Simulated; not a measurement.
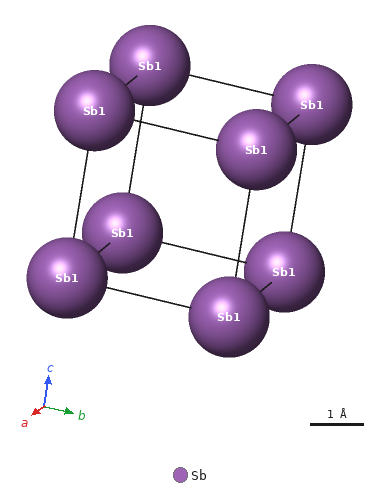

Figure 1. The input geometry (spheres-only view of the reduced cell, seen slightly off an axis; atoms are numbered from 1 in the order of the input).

**Field-gradient calculation of Sb**

- system: Sb (I4/mmm, 1 atom in the cell)
- method: DFT, PBE, PAW with the program's default frozen-core files, scalar-relativistic, no spin polarisation

The structure derives from an entry of the Crystallography Open Database. It belongs to a series of runs on one base structure; here: equal xx and yy strain of +1 %, PAW files. Figures and captions count atoms from 1; the log counts them from 0 in places.

Input file
```yaml
crystal:
  lattice:
    - [0.0, 2.32805, 2.305]
    - [2.32805, 0.0, 2.305]
    - [2.32805, 2.32805, 0.0]
  atoms:
    - { symbol: Sb, position: [0.0, 0.0, 0.0] }
kpoints:
  mp_grid: { grid: [12, 12, 12] }
scf:
  occupations: { method: fermi_dirac, width: 0.05 }
hamiltonian:
  xc: pbe
  pseudopotentials: { kind: paw }
output:
  forces: true
  stress: true
  eigenvalues: true
  efg: { contact_densities: true }
  write_density: true
  write_potential: true
  elf: true
  volumetric_format: npy
```

Hardware: 1 thread of Intel Xeon (Granite Rapids), 64 GiB of memory available, shared host.

Command:
```bash
dft run input.yaml --threads 1 --pin off --max-ram 3072MiB --backend cpu --events-out ev --progress --plain --runs-dir out
```

Log
```
Sb: output.efg is read without spin–orbit coupling, which moves field gradients at and beside such atoms by some per cent and up to a factor of two; PAW files take it under magnetization.noncollinear and magnetization.spin_orbit
Engine: dft, x86_64-unknown-linux-gnu
Pseudopotentials: kind: paw
Pseudopotential: Sb, paw, valence charge 15, recommended cutoff 420 eV (normal), Sb.paw
Functional definition: PBE
  parameter kappa = 0.804
  parameter beta = 0.06672455060314922
  exchange = pbe_x(kappa = kappa, mu = beta*pi^2/3)
  correlation = pbe_c(beta = beta)
Crystal: 1 atoms, lattice volume = 24.985 Å³
Basis set: ecut = 420 eV, 531 PW (Γ), exchange–correlation on 48×48×48 points (8 copies of the dense FFT grid, shifted against one another)
Bands: 12, of which v1, the nominal top of the filled ones, is band 8 counted from 1 (7 counted from 0)
Symmetry: 16 space group operations
Space group: I4/mmm (ITA 139), of the structure as read, at distance tolerance 2.9e-5 Å
k-points: 163 of 1728
Non-local potential: Sb, projectors of the file, l = 0: 2, l = 1: 2, l = 2: 2, l = 3: 2
PAW form: soft (Blöchl's): semilocal exchange-correlation on the pseudo side does not see the compensation charge
PAW one-centre angular grid: Sb, 590 points (default); XC on 64 Gauss nodes
Initial density: superposition of atomic densities (neutral atoms: chi_scale 0, normalization atom), corrected by the library's trained network
Initial wavefunctions: pseudopotential atomic-orbital guess
Functional: x = pbe(κ = 0.804, μ = 0.2195149727645171), c = pbe(β = 0.06672455060314922)
SCF iter   1: F=—  HF=-6484.118070 eV  |F-HF|=—  |Δ(HF+E_count)|=         —  Δρ=9.24e-4  dr2=1.18e-4  ethr=1.77e-3  ⟨swp⟩=5.8  Hψ=11633  notcnv=0
preconditioner: auto → none  [metal: Δε(μ)=0.024 eV  Ē_g=13.053 eV  σ=0.050 eV  W_gap=0.12  n_scr=8 (ndim 8)  ℏωp=16.6 eV  f_vac=0.000  D(μ)=0.89/eV (n_scr^D=8)  sad-step TF]
SCF iter   2: F=—  HF=-6484.117611 eV  |F-HF|=—  |Δ(HF+E_count)|=   4.59e-4  Δρ=6.66e-4  dr2=9.54e-5  ethr=7.90e-7  ⟨swp⟩=2.4  Hψ=4505  notcnv=0
SCF iter   3: F=—  HF=-6484.117641 eV  |F-HF|=—  |Δ(HF+E_count)|=   3.04e-5  Δρ=2.59e-4  dr2=1.05e-5  ethr=6.36e-7  ⟨swp⟩=2.8  Hψ=2979  notcnv=0
SCF iter   4: F=—  HF=-6484.117652 eV  |F-HF|=—  |Δ(HF+E_count)|=   1.07e-5  Δρ=8.64e-5  dr2=1.07e-6  ethr=7.01e-8  ⟨swp⟩=2.0  Hψ=2301  notcnv=0
SCF iter   5: F=—  HF=-6484.117653 eV  |F-HF|=—  |Δ(HF+E_count)|=   1.22e-6  Δρ=2.67e-5  dr2=1.61e-7  ethr=7.13e-9  ⟨swp⟩=2.0  Hψ=2303  notcnv=0
SCF iter   6: F=-6484.117653 eV  HF=-6484.117653 eV  |F-HF|=1.85e-8  |Δ(HF+E_count)|=   8.48e-8  Δρ=6.69e-6  dr2=1.27e-8  ethr=6.67e-10  ⟨swp⟩=9.2  Hψ=12977  notcnv=0
SCF 1 converged in 6 iterations: F = -6484.117653 eV  dr2 = 1.27e-8
  greatest PAW one-centre occupation: 0.996 electrons in one spin orbital (limit 2), on the Sb atom at site 0 (counted from 0), in its partial waves of l = 2
```

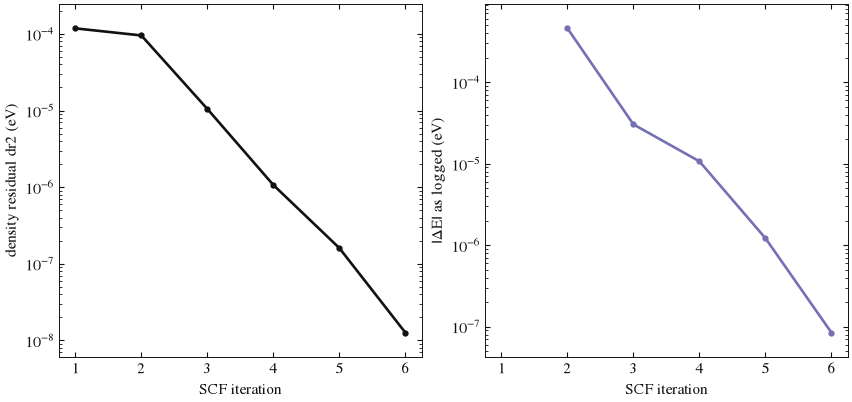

Figure 2. Convergence of the self-consistent field: density residual dr2 and size of the energy change against the SCF iteration. The residual falls at every step.

```
SCF converged after 6 iterations
Free energy (F): -6484.117653 eV
Harris-Foulkes:  -6484.117653 eV  (|F-HF|=1.85e-8)
Internal energy: -6484.110733 eV  (E = F + TS)
E sigma→0 (E₀):  -6484.114193 eV
Entropy (-TS):   -0.006920 eV (-6.920 meV/atom)
Fermi energy:    12.989079 eV
--- Per-component energies (eV) ---
  E_band       = -126.869932
  E_kinetic    = 207.887025
  E_local      = -1372.678480  (includes V_loc(G=0)·N_el)
  E_nonlocal   = 361.693568
  E_hartree    = 633.187234
  E_xc         = -139.186684
  E_vxc        = -97.228390  (∫ρ·V_xc dr)
  E_paw        = -4574.541196  (= ΣΔE_a)
  E_vpaw       = -492.912623  (= ΣTr[D̂ρ^β])
  E_aug_tail   = -0.000001  (compensation charges beyond the density's cutoff)
  E_ewald      = -1600.472198
  E_smearing   = -0.006920  (= −TS)
  E_closure    = 0.000000  (closes the sum)
  Σ components = -6484.117653   (vs F -6484.117653, Δ=0.00e0)
--- Forces (eV/Å), atoms counted from 1 ---
  atom   1  Sb     0.00000000     0.00000000     0.00000000
  max |Σ_I F_I| component: 3.08e-32 eV/Å
--- Stress (GPa, compression-positive) ---
        7.052352       0.000000       0.000000
        0.000000       7.052352      -0.000000
        0.000000      -0.000000       6.825537
  P = ⅓ Tr σ = 6.9767 GPa (69.767 kbar)
--- PAW observables at the nuclei: V_zz in 10²¹ V/m², potentials from the cell's mean, atoms counted from 1 ---
  atom   1  Sb V_zz =    -0.483893   η = 0.0000   by run symmetry: allowed
            electrostatic potential = -8413.178915 V   contact ρ = 1350148.684023 e/Å³
--- Band table (eV; the first three rows and the last of 163) ---
  k-point 0: bands = ["-16.4383", "-16.4383", "-16.4354", "-16.3908", "-16.3842", "-0.6071", "18.8136", "18.8224", "18.8224", "23.0892", "23.7327", "23.7327"]
  k-point 1: bands = ["-16.4368", "-16.4345", "-16.4323", "-16.3905", "-16.3842", "-0.4594", "17.4219", "18.6065", "18.6205", "22.2435", "24.0940", "24.1290"]
  k-point 2: bands = ["-16.4345", "-16.4273", "-16.4250", "-16.3865", "-16.3817", "-0.0173", "14.8098", "18.1248", "18.1805", "21.8024", "24.6457", "24.7503"]
  k-point 162: bands = ["-16.4887", "-16.4464", "-16.3410", "-16.3204", "-16.3204", "5.5284", "7.6552", "13.2379", "13.2379", "17.0911", "17.5108", "32.1368"]
```

File rho_z.tsv
```
# z_ang	rho[e/angstrom^3]
# format = dft-planar-average/11
# lattice	0.000000000	2.328050000	2.305000000
# lattice	2.328050000	0.000000000	2.305000000
# lattice	2.328050000	2.328050000	0.000000000
# sites	1
# site	51	0.000000000	0.000000000	0.000000000
0.000000	1.605589e0
0.137182	1.512284e0
0.274363	1.270858e0
0.411545	9.706507e-1
0.548727	6.971731e-1
0.685908	4.938142e-1
0.823090	3.609905e-1
0.960272	2.784459e-1
1.097453	2.259371e-1
1.234635	1.911699e-1
1.371817	1.685511e-1
1.508998	1.557457e-1
1.646180	1.516112e-1
1.783362	1.557457e-1
1.920543	1.685511e-1
2.057725	1.911699e-1
2.194907	2.259371e-1
2.332088	2.784459e-1
2.469270	3.609905e-1
2.606452	4.938142e-1
2.743633	6.971731e-1
2.880815	9.706507e-1
3.017997	1.270858e0
3.155178	1.512284e0
```

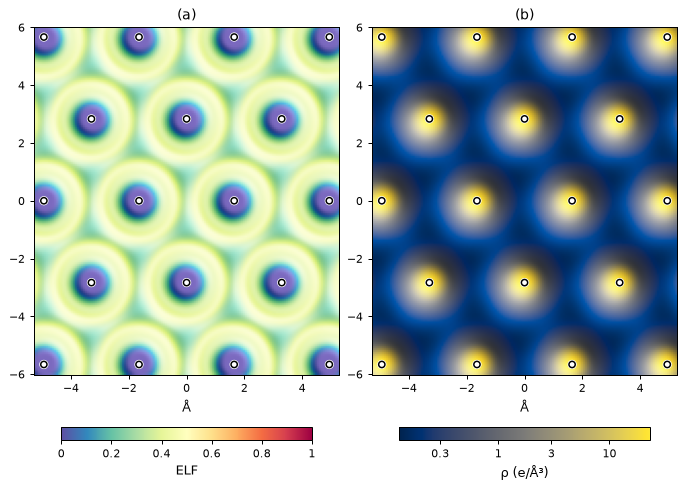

Figure 3. (a) ELF; (b) valence electron density on the (011) plane of the conventional cell. Circles mark the nuclei in the plane (Sb). The section cuts through Sb sites. Sb–Sb (3.28 Å): ρ at the midpoint is about 0.18 e/Å³; the ELF is about 0.35 at the midpoint (metallic bonding. Away from the nuclei the density in this plane falls to 0.13 e/Å³ at its lowest. In a PAW calculation such maps are meaningful between the atoms, not at the nuclei.

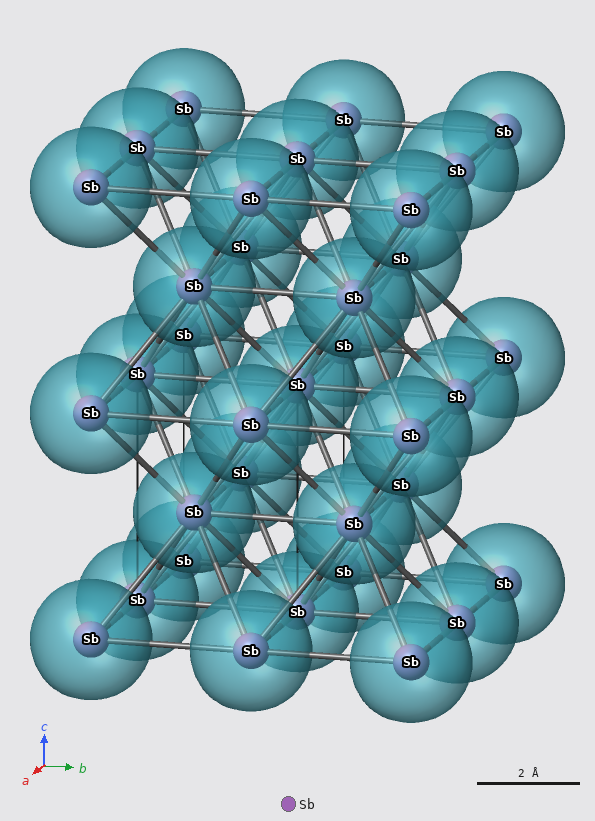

Figure 4. Isosurface of the valence pseudo-density at 0.3 e/Å³ (cyan), seen slightly off an axis. Sticks mark near contacts. The outline is the cell set on symmetry axes. At this value the density breaks into separate islands; it holds about 80 % of the electrons treated as valence (semicore included). It is pinched off along the Sb–Sb (3.28 Å) contacts. On the grid the lowest density along these lines, outside the cores, is 0.18 e/Å³ (Sb–Sb, 3.28 Å).

Key numbers

```csv
quantity,value
outcome,converged
space group (tolerance 0.01 Å),I4/mmm (139)
electrons treated,15
free energy,−6484.1177 eV
Fermi energy,12.989 eV
pressure,6.98 GPa
field gradient V_zz (10²¹ V/m²),Sb −0.48
largest force (length of the vector),under 0.001 eV/Å
wall time,2.5 s
peak memory,0.4 GiB
```

The program warns: the field gradients leave out spin–orbit coupling. The cell is under a pressure of 7.0 GPa at this level, so it is not at its equilibrium volume.
